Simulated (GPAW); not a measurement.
Consider NiSn (P6_3/mmc).

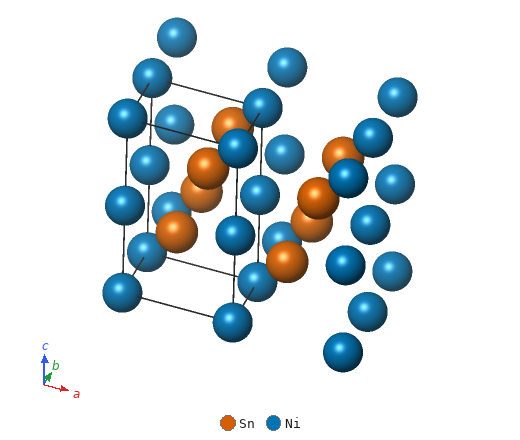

The structure (tin orange, nickel blue). 2×2×1 cells are drawn. Some periodic images of atoms are drawn too.

```xyz
4
Lattice="4.0480 0.0000 0.0000 -2.0240 3.5057 0.0000 0.0000 0.0000 5.1230" Properties=species:S:1:pos:R:3 pbc="T T T"
Sn    2.0240    1.1686    3.8422
Sn    0.0000    2.3371    1.2808
Ni    0.0000    0.0000    2.5615
Ni    0.0000    0.0000    0.0000
```

Absorber: atom 3, with 2 Ni at 2.56 Å and 6 Sn at 2.67 Å (distorted cubic, site symmetry -3m). Method: GPAW, revPBE, excited-electron core hole (neutral cell), 12-atom cell with 6.5 Å between holes, 3×3×3 k points, dipole transitions, Gaussian full width 1.44 eV up to 4 eV, rising linearly to 3.5 eV at 25 eV.

Q: Predict the near-edge structure at the Ni K edge.

Main maxima up to 30 eV above the zero (height): 2.7 eV (0.55), 9.1 eV (1.60), 13.0 eV (1.16) and 16.9 eV (1.40). A K edge sees empty p states, which here mix into the lowest empty bands, so that weight starts at the zero. The total-energy difference is 8330.11 eV. The tabulated edge of the element is 8333 eV. The functional leaves an error of a few eV in such absolute values.

The Ni K spectrum (energy from the lowest empty level; intensity scaled to a mean of 1 over the first 20 eV; polarised curves are means over the symmetry-equivalent atoms):

```
E (eV)  isotropic  ε ⊥ c  ε ∥ c
  -2.0       0.00   0.00   0.00
  -0.5       0.11   0.15   0.03
   1.0       0.47   0.60   0.20
   2.5       0.55   0.66   0.34
   4.0       0.38   0.38   0.40
   5.5       0.55   0.60   0.46
   7.0       1.22   1.20   1.26
   8.5       1.50   1.51   1.47
  10.0       1.38   1.43   1.30
  11.5       1.08   1.00   1.23
  13.0       1.16   1.20   1.09
  14.5       1.13   1.20   0.98
  16.0       1.32   1.39   1.18
  17.5       1.35   1.37   1.31
  19.0       1.03   1.01   1.08
  20.5       0.90   0.80   1.10
  22.0       0.86   0.71   1.17
  23.5       0.76   0.66   0.95
  25.0       0.79   0.78   0.80
  26.5       0.91   0.92   0.87
  28.0       0.94   0.96   0.90
  29.5       0.93   0.97   0.86
  31.0       0.96   0.96   0.95
```

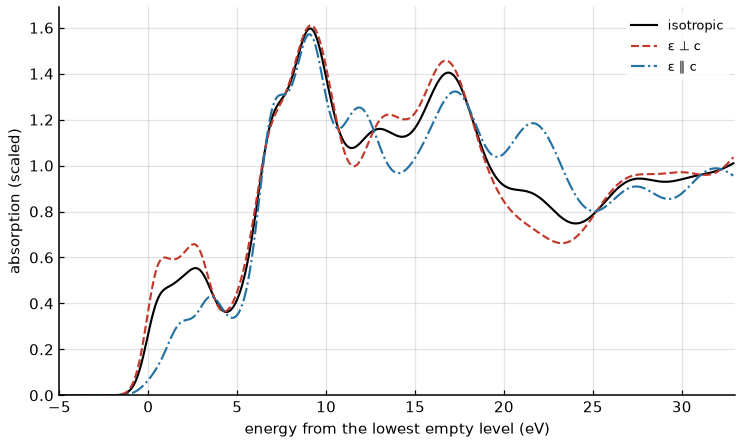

The Ni K edge.

The hole lies in one spin channel, while the script sums the empty states of both and takes the lower zero; where the two channels are split, this blurs and shifts the curve. Quadrupole 1s→3d transitions, which feed the pre-edge, are not in the dipole spectrum. The starting moments shrank to 0.00 μB or less, so this is hardly a magnetic state. The mesh is coarse (0.37 Å⁻¹ between points), so small maxima may be mesh ripples. The structure is a published determination, not relaxed.

Measured cost of the runs behind these results (GPAW, revPBE, spin-polarised, NiSn, cutoff 430 eV), all on 4 MPI ranks of Arm Neoverse V2, shared host:

| run | atoms | k-mesh | spectrum's k-mesh | empty bands | core hole | wall time |
| --- | --- | --- | --- | --- | --- | --- |
| SCF | 4 | 7×7×5 | – | – | – | 39 s |
| core-level spectrum | 12 | 3×3×3 | 3×3×3 | 162 | XCH | 6.7 min |

[Banner, clock and machine lines of the logs are left out without a mark of their own.]

[Logs are printed without paths, hosts, clocks, repeated set-up lines and the standing remarks that a program may print on its own settings, such as how far it seeks lower states.]

[Hosts, paths, dates, database ids (printed as entryN), source tags and the programs' standing remarks are cut or masked in the printed files.]

[Lists of maxima count a maximum above −3 eV only where it reaches 4 % of the highest in the window and stands out from its surroundings by 2 % of it (1.5 % where it reaches 55 %); shoulders and weaker maxima are passed over, and of the rest the first, up to two pre-edge ones and the few strongest are named.]
